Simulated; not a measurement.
Run report: SnO₂, single-point calculation

The run: single-point calculation of SnO₂ (Pnnm, 6 atoms in the cell). Method and program: DFT PBE, scalar-relativistic, plane waves, PAW, PAW set soft_1, no spin polarisation.

The structure derives from a Materials Project entry. Figures and captions count atoms from 1; the log counts them from 0 in places.

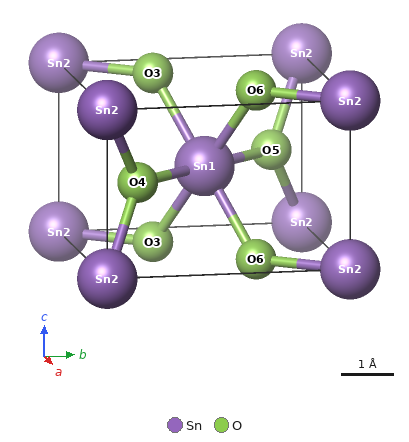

The input geometry (ball-and-stick view of the cell of the calculation, seen slightly off an axis; atoms are numbered from 1 in the order of the input). An atom can appear more than once, as a periodic image. Near neighbours in the periodic cell (some may lie outside the picture): Sn has 6 O at 2.08 to 2.12 Å; O has 3 Sn at 2.08 to 2.12 Å.

### Key numbers

| quantity | value |
| --- | --- |
| outcome | converged |
| space group (tolerance 0.01 Å) | Pnnm (58) |
| electrons treated | 52 |
| free energy | −14318.0794 eV |
| Fermi energy | 9.040 eV |
| gap on the k-point mesh | 0.84 eV |
| pressure | −2.03 GPa |
| largest force (length of the vector) | 0.202 eV/Å |
| hardware | 2 threads of Arm Neoverse N1, 98 GiB of memory available, shared host |
| wall time | 20 s (CPU time 39 s) |
| peak memory | 0.47 GiB |

### Input
```yaml
crystal:
  lattice:
    - [4.771549498, 0.0, 0.0]
    - [0.0, 4.7715630227, 0.0]
    - [0.0, 0.0, 3.3133445725]
  atoms:
    - { symbol: Sn, position: [0.5, 0.5, 0.5] }
    - { symbol: Sn, position: [0.0, 0.0, 0.0] }
    - { symbol: O, position: [0.2819646748, 0.3312350192, 0.0] }
    - { symbol: O, position: [0.7819646748, 0.1687649808, 0.5] }
    - { symbol: O, position: [0.2180353252, 0.8312350192, 0.5] }
    - { symbol: O, position: [0.7180353252, 0.6687649808, 0.0] }
basis:
  ecutwfc: 520.0
kpoints:
  mp_grid: { grid: [6, 6, 8] }
hamiltonian:
  xc: pbe
  pseudopotentials: { kind: paw, paw: { folder: soft_1 } }
scf:
  occupations: { method: gaussian, width: 0.05 }
output:
  forces: true
  stress: true
  eigenvalues: true
  write_density: true
  write_potential: true
  elf: true
  volumetric_format: npy
```

Command:
```bash
dft run input.yaml --threads 2 --pin off --max-ram 4096MiB --backend cpu --events-out ev --progress --plain --runs-dir out
```

### What the program printed
```
Engine: dft, aarch64-unknown-linux-gnu
Pseudopotentials: kind: paw
Pseudopotential: Sn, paw, valence charge 14, recommended cutoff 420 eV (normal), [file]
Pseudopotential: O, paw, valence charge 6, recommended cutoff 420 eV (normal), [file]
Functional definition: PBE
  parameter kappa = 0.804
  parameter beta = 0.06672455060314922
  exchange = pbe_x(kappa = kappa, mu = beta*pi^2/3)
  correlation = pbe_c(beta = beta)
Crystal: 6 atoms, lattice volume = 75.437 Å³
Basis set: ecut = 520 eV, 2029 PW (Γ), exchange–correlation on 72×72×50 points (8 copies of the dense FFT grid, shifted against one another)
Bands: 32, of which v1, the nominal top of the filled ones, is band 26 counted from 1 (25 counted from 0)
Symmetry: 8 space group operations
Space group: Pnnm (ITA 58), of the structure as read, at distance tolerance 4.2e-5 Å
k-points: 80 of 288
Non-local potential: Sn, projectors of the file, l = 0: 2, l = 1: 2, l = 2: 2, l = 3: 1
Non-local potential: O, projectors of the file, l = 0: 2, l = 1: 2, l = 2: 1
PAW form: soft (Blöchl's): semilocal exchange-correlation on the pseudo side does not see the compensation charge
PAW one-centre angular grid: Sn, 590 points (default); XC on 64 Gauss nodes
PAW one-centre angular grid: O, 110 points (default); XC on 64 Gauss nodes
Initial density: superposition of atomic densities (chi_scale 0.1, normalization cell, long waves kept (reshape's long-wave potential 0.00 eV rms))
Initial wavefunctions: pseudopotential atomic-orbital guess
Functional: x = pbe(κ = 0.804, μ = 0.2195149727645171), c = pbe(β = 0.06672455060314922)
SCF iter   1: F=—  HF=-14318.741937 eV  |F-HF|=—  |Δ(HF+E_count)|=         —  Δρ=7.34e-2  dr2=3.14e0  ethr=3.10e-3  ⟨swp⟩=6.1  Hψ=12412  notcnv=0  defer=2
preconditioner: auto → Resta (q_TF=auto, 2.564 Å⁻¹)  ε∞=3.5  [insulator: Δε(μ)=1.221 eV  Ē_g=19.494 eV  σ=0.050 eV  W_gap=1.00  n_scr=18 (ndim 8)  ℏωp=30.8 eV  f_vac=0.000  D(μ)=0.00/eV (n_scr^D=0)  ε∞_Penn≈3.5]
SCF iter   2: F=—  HF=-14318.185637 eV  |F-HF|=—  |Δ(HF+E_count)|=   5.56e-1  Δρ=3.70e-2  dr2=7.96e-1  ethr=3.10e-3  ⟨swp⟩=3.0  Hψ=5614  notcnv=0  defer=146
SCF iter   3: F=—  HF=-14318.071247 eV  |F-HF|=—  |Δ(HF+E_count)|=   1.14e-1  Δρ=5.88e-3  dr2=2.23e-2  ethr=1.53e-3  ⟨swp⟩=2.8  Hψ=4472  notcnv=0  defer=146
SCF iter   4: F=—  HF=-14318.078479 eV  |F-HF|=—  |Δ(HF+E_count)|=   7.23e-3  Δρ=1.00e-3  dr2=5.35e-4  ethr=4.28e-5  ⟨swp⟩=2.6  Hψ=4403  notcnv=0  defer=146
SCF iter   5: F=—  HF=-14318.079459 eV  |F-HF|=—  |Δ(HF+E_count)|=   9.79e-4  Δρ=1.60e-4  dr2=2.61e-5  ethr=1.03e-6  ⟨swp⟩=2.0  Hψ=3736  notcnv=0  defer=146
SCF iter   6: F=—  HF=-14318.079382 eV  |F-HF|=—  |Δ(HF+E_count)|=   7.63e-5  Δρ=5.46e-5  dr2=1.96e-6  ethr=5.03e-8  ⟨swp⟩=2.0  Hψ=4527  notcnv=0  defer=146
SCF iter   7: F=—  HF=-14318.079383 eV  |F-HF|=—  |Δ(HF+E_count)|=   9.55e-7  Δρ=1.11e-5  dr2=1.10e-7  ethr=3.77e-9  ⟨swp⟩=2.0  Hψ=4451  notcnv=0  defer=146
SCF iter   8: F=-14318.079383 eV  HF=-14318.079383 eV  |F-HF|=4.06e-9  |Δ(HF+E_count)|=   8.37e-8  Δρ=2.01e-6  dr2=3.00e-9  ethr=1.92e-10  ⟨swp⟩=15.3  Hψ=19894  notcnv=0
SCF 1 converged in 8 iterations: F = -14318.079383 eV  dr2 = 3.00e-9
  greatest PAW one-centre occupation: 0.996 electrons in one spin orbital (limit 2), on the Sn atom at site 1 (counted from 0), in its partial waves of l = 2
```

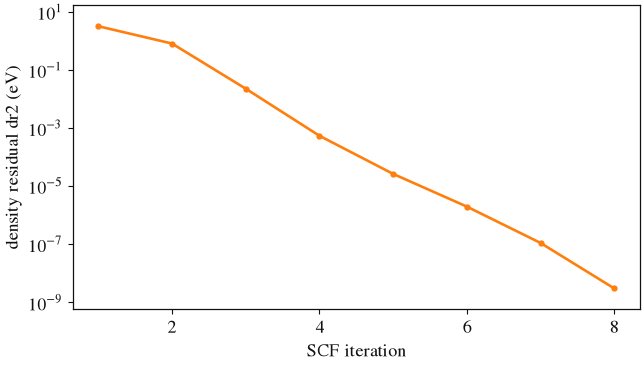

Convergence of the self-consistent field: density residual dr2 against the SCF iteration. The residual falls at every step.

```
SCF converged after 8 iterations
Free energy (F): -14318.079383 eV
Harris-Foulkes:  -14318.079383 eV  (|F-HF|=4.06e-9)
Internal energy: -14318.079383 eV  (E = F + TS)
E sigma→0 (E₀):  -14318.079383 eV
Fermi energy:    9.039722 eV
--- Per-component energies (eV) ---
  E_band       = -150.077769
  E_kinetic    = 1011.723877
  E_local      = -3217.198684  (includes V_loc(G=0)·N_el)
  E_nonlocal   = 500.281897
  E_hartree    = 1454.949680
  E_xc         = -534.525082
  E_vxc        = -522.119974  (∫ρ·V_xc dr)
  E_paw        = -9398.911590  (= ΣΔE_a)
  E_vpaw       = -832.665031  (= ΣTr[D̂ρ^β])
  E_aug_tail   = 0.000986  (compensation charges beyond the density's cutoff)
  E_ewald      = -4134.400467
  E_smearing   = -0.000000  (= −TS)
  E_closure    = 0.000000  (closes the sum)
  Σ components = -14318.079383   (vs F -14318.079383, Δ=0.00e0)
--- Forces (eV/Å), atoms counted from 1 ---
  atom   1  Sn     0.00000000     0.00000000     0.00000000
  atom   2  Sn     0.00000000     0.00000000     0.00000000
  atom   3  O      0.20036567    -0.02748053     0.00000000
  atom   4  O      0.20036567     0.02748053     0.00000000
  atom   5  O     -0.20036567    -0.02748053     0.00000000
  atom   6  O     -0.20036567     0.02748053     0.00000000
  max |Σ_I F_I| component: 5.55e-17 eV/Å
--- Stress (GPa, compression-positive) ---
       -0.544374       0.000000       0.000000
        0.000000       0.925200       0.000000
        0.000000       0.000000      -6.481777
  P = ⅓ Tr σ = -2.0337 GPa (-20.337 kbar)
--- Band table (eV; the first three rows and the last of 80) ---
  k-point 0: bands = ["-12.1971", "-11.5145", "-11.3925", "-11.3634", "-11.3564", "-11.3296", "-11.2726", "-11.2020", "-11.1623", "-11.1600", "-9.7717", "-8.1083", "-7.9554", "-6.5358", "0.9417", "4.6728", "4.9110", "5.4422", "5.9198", "6.8660", "6.8938", "7.4357", "7.5897", "8.1275", "8.1996", "8.5487", "9.4589", "14.1360", "14.6396", "14.7471", "18.5259", "19.3738"]
  k-point 1: bands = ["-12.1409", "-11.4623", "-11.4598", "-11.4547", "-11.3717", "-11.3396", "-11.2679", "-11.2027", "-11.1776", "-11.1733", "-9.6818", "-7.9280", "-7.7884", "-6.6441", "0.9403", "4.8078", "4.8133", "5.5305", "5.8162", "6.0206", "6.7678", "6.9412", "7.1205", "8.1575", "8.1850", "8.5705", "10.3629", "14.4186", "15.2401", "15.3339", "17.8432", "19.8483"]
  k-point 2: bands = ["-11.9932", "-11.6695", "-11.6690", "-11.4178", "-11.3163", "-11.3074", "-11.2551", "-11.2054", "-11.2050", "-11.2006", "-9.3916", "-7.5139", "-7.4076", "-6.9777", "0.9901", "4.2678", "4.6863", "5.1977", "5.6252", "6.0019", "6.3019", "6.3353", "6.3630", "8.0329", "8.1039", "8.2757", "11.9143", "14.8557", "16.5987", "16.6301", "17.2915", "19.6858"]
  k-point 79: bands = ["-11.9365", "-11.9365", "-11.6416", "-11.6416", "-11.2397", "-11.2397", "-11.2218", "-11.2218", "-11.1909", "-11.1909", "-8.0251", "-8.0251", "-7.0274", "-7.0274", "1.1148", "1.1148", "4.0763", "4.0763", "6.3476", "6.3476", "6.5245", "6.5245", "7.9025", "7.9025", "8.1440", "8.1440", "13.1056", "13.1056", "17.4644", "17.4644", "19.0640", "19.0640"]
```

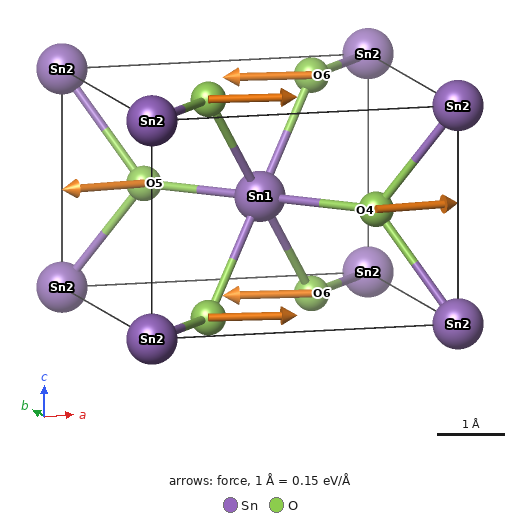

Forces on the atoms as orange arrows (ball-and-stick view of the cell of the calculation, seen slightly off an axis; atoms are numbered from 1 in the order of the input). The largest act on all 4 O atoms (0.20 eV/Å). The geometry is not a stationary point of this energy.

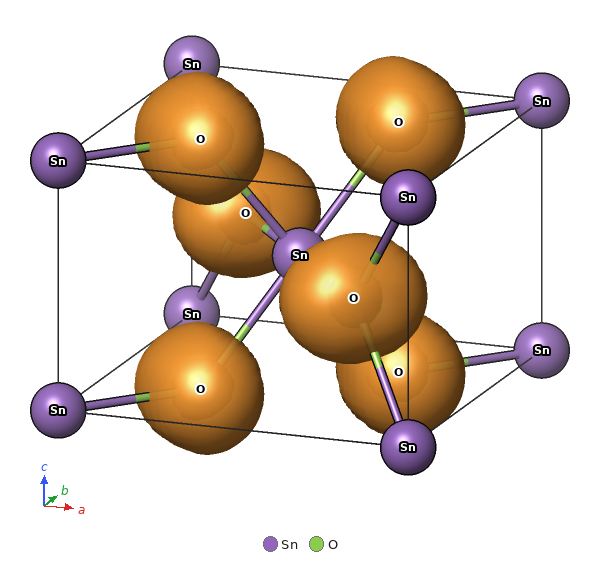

Isosurface of the ELF at 0.7 (orange), seen slightly off an axis. Only the valence region is drawn (cores and ρ < 0.01 e/Å³ removed). Sticks mark near contacts. The outline is the cell set on symmetry axes. Along the contacts the grid gives the following. Sn–O (2.08 Å): the ELF is about 0.25 at the midpoint. Core electrons are frozen (PAW), so the fields are smoothed inside the atomic spheres.

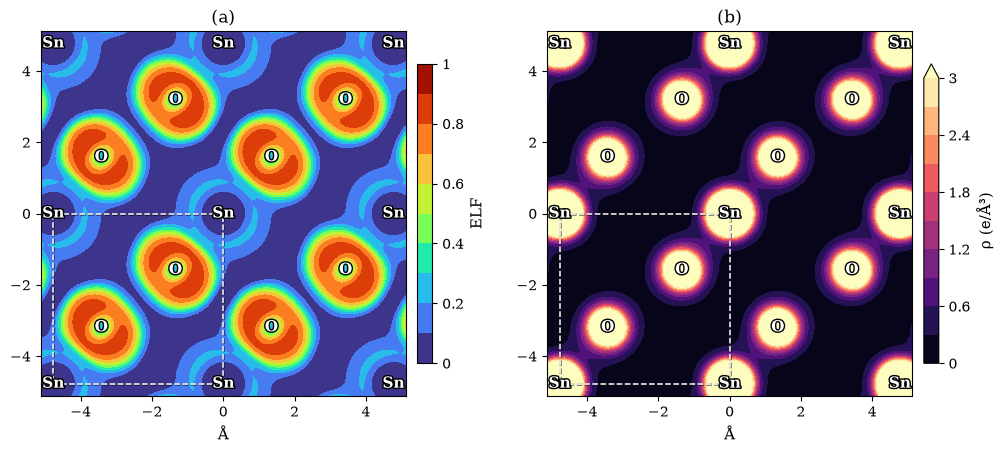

(a) electron localisation function; (b) valence electron density on the (001) plane of the conventional cell. The section cuts through Sn and O sites. Sn–O (2.08 Å): ρ at the midpoint is about 0.61 e/Å³; the ELF is about 0.25 at the midpoint. Away from the nuclei the density in this plane falls to 0.02 e/Å³ at its lowest.
